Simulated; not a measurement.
# LaZn (Pm-3m): phonons and vibrational spectra, part 2 of 2

How does LaZn (Pm-3m) vibrate, and is this structure a minimum?

DFT PBEsol, scalar-relativistic, plane waves, PAW; PAW set soft_1.

So far. Step 3 (Relaxing to small forces for the phonons): The forces vanish by symmetry and the pressure is 0.009 GPa, within the tolerances set. The cell now holds 25.08 Å³/atom. The relaxed cell has a = 3.688 Å (conventional setting).

## (4) Linear response at the zone centre

The zone centre comes first: it holds the modes that light can see, as far as symmetry allows. No field response is asked, since the mesh shows no gap.

Contents of input.yaml:

```yaml
crystal:
  lattice:
    - [3.6880917547, 0.0, 0.0]
    - [0.0, 3.6880917547, 0.0]
    - [0.0, 0.0, 3.6880917547]
  atoms:
    - { symbol: La, position: [0.5, 0.5, 0.5] }
    - { symbol: Zn, position: [0.0, 0.0, 0.0] }
kpoints:
  mp_grid: { grid: [12, 12, 12] }
hamiltonian:
  xc: pbesol
  pseudopotentials: { kind: paw, paw: { folder: soft_1 }, xc_functional: pbe }
scf:
  occupations: { method: methfessel_paxton, width: 0.2 }
output:
  eigenvalues: true
phonons:
  method: dfpt
```

Command:

```
$ dft run input.yaml --threads 4 --pin off --max-ram 10240MiB --backend cpu --events-out ev --progress --plain --runs-dir out
```

Numbers of over 12 decimals in the logs are rounded to 6 here.

Output:

```text
[...]
Crystal: 2 atoms, lattice volume = 50.166 Å³
Basis set: ecut = 420 eV, 949 PW (Γ), exchange–correlation on 50×50×50 points (8 copies of the dense FFT grid, shifted against one another)
Bands: 16, of which v1, the nominal top of the filled ones, is band 12 counted from 1 (11 counted from 0)
Symmetry: 48 space group operations
k-points: 196 of 1728 (irreducible under 8 space group operations, time reversal used)
[...]
SCF iter   1: F=—  HF=-9444.244748 eV  |F-HF|=—  |Δ(HF+E_count)|=         —  Δρ=1.17e-1  dr2=5.95e0  ethr=3.10e-3  ⟨swp⟩=4.7  Hψ=15328  notcnv=0
[...]
SCF iter  11: F=-9442.936809 eV  HF=-9442.936809 eV  |F-HF|=1.82e-12  |Δ(HF+E_count)|=  5.46e-12  S|Δr|=    0.00e0  Δρ=4.21e-8  dr2=2.72e-13  ethr=1.00e-12  ⟨swp⟩=6.5  Hψ=16447  notcnv=0
SCF 1 converged in 11 iterations: F = -9442.936809 eV  dr2 = 2.72e-13
[...]
DFPT response loops at Γ: preconditioner auto → Kerker (q_TF=auto, 2.396 Å⁻¹) (partly filled bands, converged f_vac=0.000); β = 1.00, the filter's whole step (`scf.mixing.beta` (0.50) is not read by the response loops under this deck's `scf.mixing.preconditioner`; to damp them name `kerker` or `kerker_dos`, under which they read `scf.mixing.beta`, and type it under 1.00, their step now; both keys bind the ground state too); Broyden in place of MSR1
SCF converged after 11 iterations
[...]
Free energy (F): -9442.936809 eV
[...]
Internal energy: -9442.940857 eV  (E = F + TS)
E sigma→0 (E₀):  -9442.937821 eV
Entropy (-TS):   0.004048 eV (2.024 meV/atom)
Fermi energy:    11.215859 eV
Step filling:    the computed levels leave a gap of 0.0000 eV = 0.0 smearing widths at the electron count; against every level under it full and every level over it empty, smearing changes F+E_penalty+E_count by +2.359 meV and its σ→0 estimate by +1.347 meV
[...]
--- Band table (eV; the first three rows and the last of 196) ---
  k-point 0: bands = [... 8 lower, 4.2985, 5.0435, 10.7666, 10.7666, 13.0162, 13.0162, 13.0162, 13.1649]
  k-point 1: bands = [... 8 lower, 4.2993, 5.1657, 10.7934, 10.8391, 12.9454, 13.0049, 13.0049, 13.1504]
  k-point 2: bands = [... 8 lower, 4.3017, 5.5099, 10.8702, 10.9457, 12.7758, 12.9594, 12.9594, 13.1074]
  k-point 195: bands = [... 8 lower, 4.4278, 8.9708, 8.9708, 8.9708, 9.6211, 13.2033, 13.2033, 13.2033]
--- Phonons (Γ-DFPT): 2 representative perturbations + reference, on 196 of 1728 k-points (Σ response iterations 6) ---
  k mesh reduced under 8 symmetry operations, with k and −k counted as one. Each operation leaves every solved perturbation unchanged. A smaller set is not used because it would not reduce the number of displacements times k-points to solve
  ASR residual: 1.015e-4 → 0.000e0 eV/Å²; symmetrization residual: 6.309e-6 eV/Å²
  ASR residual per site (eV/Å²): 3.69e-5 1.02e-4
  Γ frequencies (cm⁻¹): 0.00 0.00 0.00 120.94 120.94 120.94
  non-analytic LO–TO correction: not included (Born effective charges unavailable; polar crystals: no LO–TO splitting at Γ)
```

The job ended after 17 s (4 threads of Arm Neoverse V1, shared host; peak memory 0.87 GiB).

Reading the cycles: dr2 is the Hartree energy of the density residual (eV), the measure of convergence; HF is the Harris–Foulkes estimate of the energy, which meets the free energy F at convergence.

This step gave:

| Property | Result |
| --- | --- |
| sum-rule residual before enforcement | 1.02e-4 eV/Å² |
| point group | m-3m |
| highest optical mode at the zone centre (no LO-TO term) | 120.9 cm⁻¹ |
| lowest optical zone-centre mode | 120.9 cm⁻¹ |

Patterns of degenerate modes are one choice out of their space. Modes at Γ, with each element's share of the kinetic energy:

| mode | frequency (cm⁻¹) | symmetry | La % | Zn % |
| --- | --- | --- | --- | --- |
| 1 | 0.0 | acoustic | 68 | 32 |
| 2 | 0.0 | acoustic | 68 | 32 |
| 3 | 0.0 | acoustic | 68 | 32 |
| 4 | 120.9 | T1u | 32 | 68 |
| 5 | 120.9 | T1u | 32 | 68 |
| 6 | 120.9 | T1u | 32 | 68 |

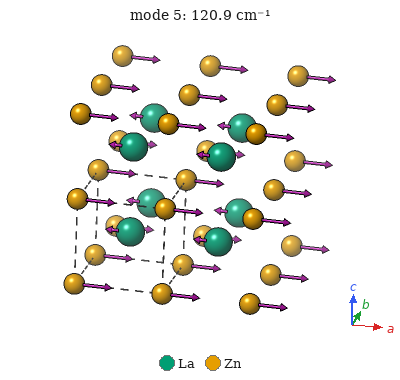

Displacement patterns of mode 5 at Γ; arrows are exaggerated. 2×2×2 cells are drawn. Some periodic images of atoms are drawn too.

Before it was imposed, the acoustic sum rule was missed by 1.0e-4 eV/Å². Small misses are needed for a sound result but don't prove that mesh and cutoff are converged. The lowest optical mode is real, 121 cm⁻¹.

## (5) Response at finite wavevector

Stability and thermal properties need the whole zone. Linear response on a 4×4×4 q mesh gives force constants as far as a supercell of that size would.

input.yaml, as its differences from that of step 4:

```diff
@@ -19 +19,8 @@
   method: dfpt
+  qmesh: [4, 4, 4]
+  temperatures: { t_max: 1000, t_step: 50 }
+  qpath:
+    path:
+      - [[0.0, 0.0, 0.0], [0.0, 0.5, 0.0], [0.5, 0.5, 0.0], [0.0, 0.0, 0.0], [0.5, 0.5, 0.5], [0.0, 0.5, 0.0]]
+      - [[0.5, 0.5, 0.5], [0.5, 0.5, 0.0]]
+    npoints: 10
```

Output:

```text
[...]
Crystal: 2 atoms, lattice volume = 50.166 Å³
Basis set: ecut = 420 eV, 949 PW (Γ), exchange–correlation on 50×50×50 points (8 copies of the dense FFT grid, shifted against one another)
Bands: 16, of which v1, the nominal top of the filled ones, is band 12 counted from 1 (11 counted from 0)
Symmetry: 48 space group operations
k-points: 84 of 1728
[...]
SCF iter   1: F=—  HF=-9444.244704 eV  |F-HF|=—  |Δ(HF+E_count)|=         —  Δρ=1.17e-1  dr2=5.95e0  ethr=3.10e-3  ⟨swp⟩=4.7  Hψ=6545  notcnv=0
[...]
SCF iter  11: F=-9442.936809 eV  HF=-9442.936809 eV  |F-HF|=5.46e-12  |Δ(HF+E_count)|=  7.28e-12  S|Δr|=    0.00e0  Δρ=3.91e-8  dr2=2.34e-13  ethr=1.00e-12  ⟨swp⟩=6.4  Hψ=7033  notcnv=0
SCF 1 converged in 11 iterations: F = -9442.936809 eV  dr2 = 2.34e-13
[...]
phonons: the bands overlap, so this run is a metal and interpolates without the dipole-dipole term. If the crystal is really an insulator or semiconductor, its LO-TO splitting is missing
NSCF: frozen V_eff on 84 k-points
[...]
DFPT response loops at q = (0, 0, 0) (fractional): preconditioner auto → Kerker (q_TF=auto, 2.396 Å⁻¹) (partly filled bands, converged f_vac=0.000); β = 1.00, the filter's whole step (`scf.mixing.beta` (0.50) is not read by the response loops under this deck's `scf.mixing.preconditioner`; to damp them name `kerker` or `kerker_dos`, under which they read `scf.mixing.beta`, and type it under 1.00, their step now; both keys bind the ground state too); Broyden in place of MSR1
[...]
SCF converged after 11 iterations
[...]
Free energy (F): -9442.936809 eV
[...]
Internal energy: -9442.940857 eV  (E = F + TS)
E sigma→0 (E₀):  -9442.937821 eV
Entropy (-TS):   0.004048 eV (2.024 meV/atom)
Fermi energy:    11.215859 eV
[...]
--- Band table (eV; the first three rows and the last of 84) ---
  k-point 0: bands = [... 8 lower, 4.2985, 5.0435, 10.7666, 10.7666, 13.0162, 13.0162, 13.0162, 13.1649]
  k-point 1: bands = [... 8 lower, 4.2993, 5.1657, 10.7934, 10.8391, 12.9454, 13.0049, 13.0049, 13.1504]
  k-point 2: bands = [... 8 lower, 4.3017, 5.5099, 10.8702, 10.9457, 12.7758, 12.9594, 12.9594, 13.1074]
  k-point 83: bands = [... 8 lower, 4.4278, 8.9708, 8.9708, 8.9708, 9.6211, 13.2033, 13.2033, 13.2033]
--- Phonons (Γ-DFPT): 2 representative perturbations + reference (Σ response iterations 6) ---
  ASR residual: 9.731e-5 → 0.000e0 eV/Å²; symmetrization residual: 6.749e-6 eV/Å²
  ASR residual per site (eV/Å²): 2.33e-5 9.73e-5
  Γ frequencies (cm⁻¹): 0.00 0.00 0.00 120.94 120.94 120.94
--- Phonons (arbitrary-q DFPT): 10 irreducible q on the 4×4×4 mesh ---
  q = [0.0000, 0.0000, 0.0000] (star 1, of the zone-centre solve; hermiticity 5.64e-6, symmetrization 2.37e-12): -0.00 -0.00 0.00 120.94 120.94 120.94
  q = [0.0000, 0.0000, 0.2500] (star 6, 4 solved perturbations in 1848 linear systems a pass and spin channel, the states on 588 of 1728 k-point pairs; hermiticity 2.12e-6, symmetrization 3.35e-13): 52.00 52.00 64.65 119.55 119.55 122.51
[...]
q = [0.0000, 0.2500, -0.5000] (star 12, 6 solved perturbations on 588 of 1728 k-point pairs; hermiticity 2.36e-6, symmetrization 1.62e-13): 50.80 66.00 71.90 108.30 121.05 123.04
[...]
sum rule: each row above includes the acoustic sum rule's correction from the zone centre's row sums; it moved no ω² by more than (0.64 cm⁻¹)²
  mesh force constants: q→R imaginary residual 2.87e-18; ASR residual 9.731e-5 → 0.000e0 eV/Å²; symmetrization residual 4.441e-15 eV/Å²
  interpolated dispersion: 62 rows × 6 modes
  density of states and harmonic sums: on the 20×20×20 q-mesh, interpolated from the force constants of a 4×4×4 supercell (no non-analytic term)
  largest difference from the sums on the solved wave vectors: F 4.29e-2 eV, S 5.45e-5 and C_V 1.17e-5 eV/K
  zero-point energy: 0.033857 eV/cell   skipped modes (ω ≤ 0): 9, of them read as no rigid motion or as one in doubt: 6 (5.250e-3 modes/cell left out, lowest -12.65 cm⁻¹)   left out of the sums: 9.37e-4 of the cell's modes: C_V's classical limit lies that fraction below 3 k_B per atom; for a crystal, a wire or a layer, F and S can be off by more, and a phonons.interpolated_qmesh denser along its periods is the remedy for the sampling
```

Run time: 7.9 min. Hardware: 4 threads; peak memory 2.5 GiB; 31 min of CPU time.

Numbers from this step:

| Property | Result |
| --- | --- |
| sum-rule residual before enforcement | 9.73e-5 eV/Å² |
| lowest frequency on the path | -12.65 cm⁻¹ |
| highest frequency on the path or at a solved wavevector | 135.7 cm⁻¹ |
| lowest mode on the q mesh (acoustic modes at Γ apart) | -12.65 cm⁻¹ |

Frequencies (cm⁻¹) solved at each irreducible wavevector; negative means imaginary. Frequencies by wavevector, by row:

| q in reciprocal lattice units | star | mode 1 | mode 2 | mode 3 | mode 4 | mode 5 | mode 6 |
| --- | --- | --- | --- | --- | --- | --- | --- |
| 0 0 0 | 1 | 0 | 0 | 0 | 120.9 | 120.9 | 120.9 |
| 0 0 0.25 | 6 | 52 | 52 | 64.7 | 119.5 | 119.5 | 122.5 |
| 0 0 -0.5 | 3 | 82.6 | 82.6 | 89.9 | 108.3 | 108.3 | 108.7 |
| 0 0.25 0.25 | 12 | 34.1 | 58.5 | 94.9 | 105 | 114.7 | 123.5 |
| 0 0.25 -0.5 | 12 | 50.8 | 66 | 71.9 | 108.3 | 121 | 123 |
| 0 -0.5 -0.5 | 3 | -12.7 | -12.7 | 64 | 106.2 | 133.6 | 133.6 |
| 0.25 0.25 0.25 | 8 | 63.9 | 63.9 | 71.9 | 114.8 | 120.4 | 120.4 |
| 0.25 0.25 -0.5 | 12 | 44.2 | 70.8 | 99 | 100.8 | 120.7 | 129.1 |
| 0.25 -0.5 -0.5 | 6 | 57 | 57 | 89.6 | 107.9 | 135.3 | 135.3 |
| -0.5 -0.5 -0.5 | 1 | 102.5 | 102.5 | 102.5 | 120.2 | 120.2 | 120.2 |

Interpolated from a 4×4×4 q mesh. Phonon branches along the path, in cm⁻¹:

| point | branch 1 | branch 2 | branch 3 | branch 4 | branch 5 | branch 6 |
| --- | --- | --- | --- | --- | --- | --- |
| Γ | 0 | 0 | 0 | 121 | 121 | 121 |
| X | 83 | 83 | 90 | 108 | 108 | 109 |
| M | -13 | -13 | 64 | 106 | 134 | 134 |
| Γ | 0 | 0 | 0 | 121 | 121 | 121 |
| R | 102 | 102 | 102 | 120 | 120 | 120 |
| X | 83 | 83 | 90 | 108 | 108 | 109 |
| jump to R | 102 | 102 | 102 | 120 | 120 | 120 |
| M | -13 | -13 | 64 | 106 | 134 | 134 |

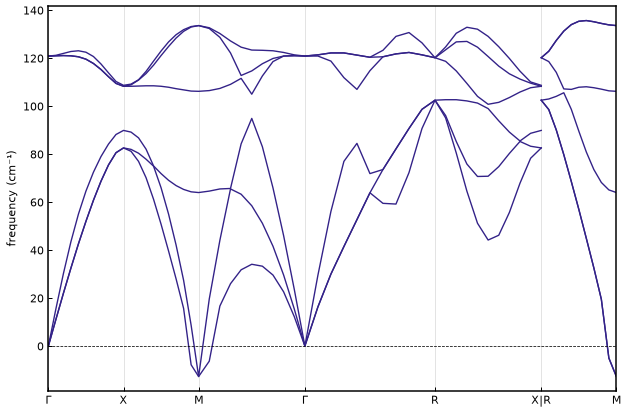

Phonon branches along the path.

The phonon density of states has structure finer than the step of the table below, so its rows give means over 5 cm⁻¹, whole bins alone (the curve runs from -13 to 135 cm⁻¹). Peaks (cm⁻¹: height): 67.0: 0.0597, 107.0: 0.193, 123.0: 0.183.

Tetrahedra on a 20×20×20 mesh, mean over bins of 2 cm-1. Interpolated from a 4×4×4 q mesh. Phonon density of states against wavenumber; means over each step:

| wavenumber (cm⁻¹) | phonon density of states (1/cm⁻¹/cell) |
| --- | --- |
| -10 | 8.2e-5 |
| -5 | 2.9e-4 |
| 0 | 4.6e-4 |
| 5 | 7.0e-4 |
| 10 | 0.00128 |
| 15 | 0.00276 |
| 20 | 0.00510 |
| 25 | 0.00861 |
| 30 | 0.0145 |
| 35 | 0.0256 |
| 40 | 0.0352 |
| 45 | 0.0470 |
| 50 | 0.0474 |
| 55 | 0.0417 |
| 60 | 0.0421 |
| 65 | 0.0554 |
| 70 | 0.0548 |
| 75 | 0.0444 |
| 80 | 0.0485 |
| 85 | 0.0555 |
| 90 | 0.0429 |
| 95 | 0.0142 |
| 100 | 0.0106 |
| 105 | 0.0749 |
| 110 | 0.110 |
| 115 | 0.0841 |
| 120 | 0.119 |
| 125 | 0.111 |
| 130 | 0.0754 |

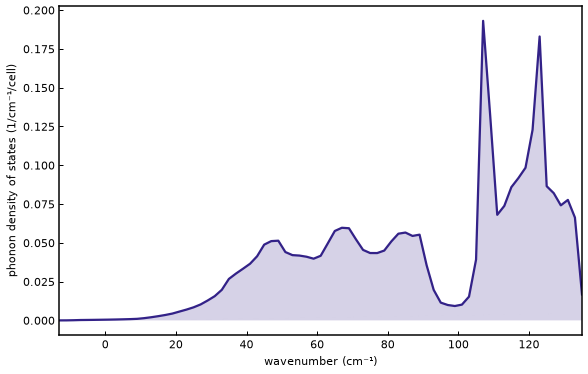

Phonon density of states, plotted against wavenumber.

The partial phonon density of states has structure finer than the step of the table below, so its rows give means over 10 cm⁻¹, whole bins alone (the curve runs from -20.3 to 149 cm⁻¹). Peaks (cm⁻¹: height): La 66.1: 0.0479, 85.2: 0.0438, 122.5: 0.0570; Zn 44.7: 0.0227, 107.6: 0.114, 121.5: 0.0808.

Phonopy on the run's constants, 15x15x15 mesh, Gaussian sigma 2.0 cm-1. Interpolated from a 4×4×4 q mesh. The partial phonon density of states by wavenumber; means over each step; values in 1/cm⁻¹/cell:

| wavenumber (cm⁻¹) | La | Zn |
| --- | --- | --- |
| -10 | 1.6e-4 | 1.9e-4 |
| 0 | 6.5e-5 | 3.5e-5 |
| 10 | 9.5e-4 | 9.8e-4 |
| 20 | 0.00269 | 0.00236 |
| 30 | 0.00948 | 0.00791 |
| 40 | 0.0199 | 0.0148 |
| 50 | 0.0263 | 0.0187 |
| 60 | 0.0281 | 0.0157 |
| 70 | 0.0378 | 0.0154 |
| 80 | 0.0362 | 0.0133 |
| 90 | 0.0307 | 0.00889 |
| 100 | 0.00553 | 0.0171 |
| 110 | 0.0173 | 0.0816 |
| 120 | 0.0443 | 0.0678 |
| 130 | 0.0380 | 0.0331 |
| 140 | 0.00264 | 0.00204 |

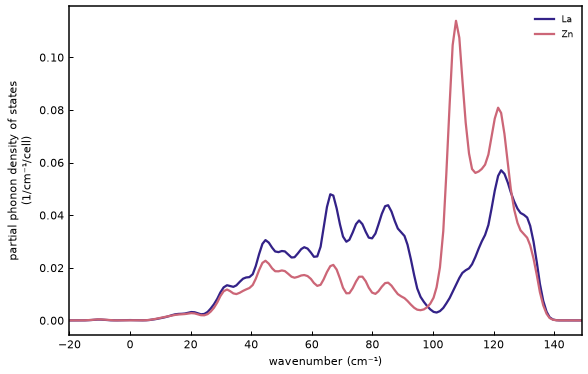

Partial phonon density of states, plotted against wavenumber.

Second derivatives of the energy by pair, one row for each kind of neighbour of each atom listed. Each entry sums the pair over the periodic images of the supercell that the q mesh stands for, and in a polar crystal it holds the long-range dipole part too. Force constants by pair, by row:

| atom | neighbour | distance (Å) | third of the trace (eV/Å²) | along the pair's line (eV/Å²) |
| --- | --- | --- | --- | --- |
| La1 | itself | 0 | 4.201 | – |
| La1 | Zn | 3.194 | -0.3047 | -1.051 |
| La1 | La | 3.688 | -0.2967 | -0.7051 |
| La1 | La | 5.216 | 0.056 | 0.1244 |
| La1 | Zn | 6.116 | -0.0052 | 0.0209 |
| La1 | La | 6.388 | -0.0648 | -0.2018 |
| La1 | La | 7.376 | -0.0136 | -0.0312 |
| Zn2 | itself | 0 | 2.479 | – |
| Zn2 | La | 3.194 | -0.3047 | -1.051 |
| Zn2 | Zn | 3.688 | 0.0346 | 0.1322 |
| Zn2 | Zn | 5.216 | 0.0093 | -0.0309 |
| Zn2 | La | 6.116 | -0.0052 | 0.0209 |
| Zn2 | Zn | 6.388 | -0.0317 | -0.0505 |
| Zn2 | Zn | 7.376 | 0.0066 | -0.0015 |

Symmetry leaves 10 wavevectors to solve. The lowest mode among them, the acoustic zeros apart, lies at q = (0, -0.5, -0.5) and is imaginary, 12.7i cm⁻¹, so the energy falls along it.

## (6) Another isotope

An isotope changes the mass and not the force constants, so no new electronic calculation is needed; the shifts show which modes move this element.

The same force constants with the mass of Zn changed from 65.380 to 67.925 u (phonopy, no LO-TO term). Both lists are sorted by frequency; levels can cross, so a row need not hold one and the same mode. Modes under 3 cm⁻¹ are left out. Isotope shifts, by row:

| q | rank | natural mass (cm⁻¹) | changed mass (cm⁻¹) |
| --- | --- | --- | --- |
| 0 0 0 | 4 | 120.9 | 119.4 |
| 0 0 0 | 5 | 120.9 | 119.4 |
| 0 0 0 | 6 | 120.9 | 119.4 |
| 0 0 0.25 | 1 | 52 | 51.73 |
| 0 0 0.25 | 2 | 52 | 51.73 |
| 0 0 0.25 | 3 | 64.65 | 64.22 |
| 0 0 0.25 | 4 | 119.5 | 117.9 |
| 0 0 0.25 | 5 | 119.5 | 117.9 |
| 0 0 0.25 | 6 | 122.5 | 121 |
| 0 0 -0.5 | 1 | 82.59 | 82.59 |
| 0 0 -0.5 | 2 | 82.59 | 82.59 |
| 0 0 -0.5 | 3 | 89.9 | 89.9 |
| 0 0 -0.5 | 4 | 108.3 | 106.2 |
| 0 0 -0.5 | 5 | 108.3 | 106.2 |
| 0 0 -0.5 | 6 | 108.7 | 106.7 |
| 0 0.25 0.25 | 1 | 34.09 | 33.82 |
| 0 0.25 0.25 | 2 | 58.47 | 58.29 |
| 0 0.25 0.25 | 3 | 94.87 | 94.86 |
| 0 0.25 0.25 | 4 | 105 | 103 |
| 0 0.25 0.25 | 5 | 114.7 | 112.8 |
| 0 0.25 0.25 | 6 | 123.5 | 122.1 |

A mode of this element alone would shift by -1.89 %. The highest zone-centre frequency without the field goes from 120.9 to 119.4 cm⁻¹ (-1.3 %). The product of the frequency ratios over all optical modes at Γ is 0.962; the product rule, (m/m′)^(3k/2) (M′/M)^(3/2) with k = 1 such atoms and M the mass of the cell, gives 0.962.

## (7) Outcome

```yaml
space_group_after_relaxation_within_0p01_a: Pm-3m
volume_per_atom: 25.1 Å³
electronic_character: no gap on this mesh
highest_optical_mode_at_the_zone_centre_no_lo_to_term: 121 cm⁻¹
lowest_optical_zone_centre_mode: 121 cm⁻¹
lowest_mode_on_the_q_mesh_acoustic_modes_at_gamma_apart: -12.7 cm⁻¹
highest_frequency_on_the_path_or_at_a_solved_wavevector: 136 cm⁻¹
imaginary_modes_on_the_4x4x4_q_mesh: yes
```

Modes are clearly imaginary (beyond 10i cm⁻¹) at 1 of the 10 irreducible wavevectors, most at q = (0, -0.5, -0.5) (12.7i cm⁻¹), so this structure is not a minimum of the energy. The optical modes at Γ form one degenerate level at 121 cm⁻¹. The highest mode in this list at Γ, 120.9 cm⁻¹, has its largest share on Zn (68 % of the kinetic energy). With no gap, or one that is small against the smearing, the frequencies hang on the k mesh and the smearing, most of all near Kohn anomalies. The phonon runs are without spin polarisation, although the cell has an odd electron count. Spin-orbit coupling is left out, which can matter for the heavy elements here. The PAW files were made for PBE and serve the other functionals too. These are harmonic frequencies at zero temperature: anharmonic shifts, linewidths and thermal expansion are left out.

[Logs are printed without paths, hosts, clocks, repeated set-up lines and the standing remarks that a program may print on its own settings, such as how far it seeks lower states.]

[Hosts, paths, dates, database ids (printed as entryN), source tags and the programs' standing remarks are cut or masked in the printed files.]
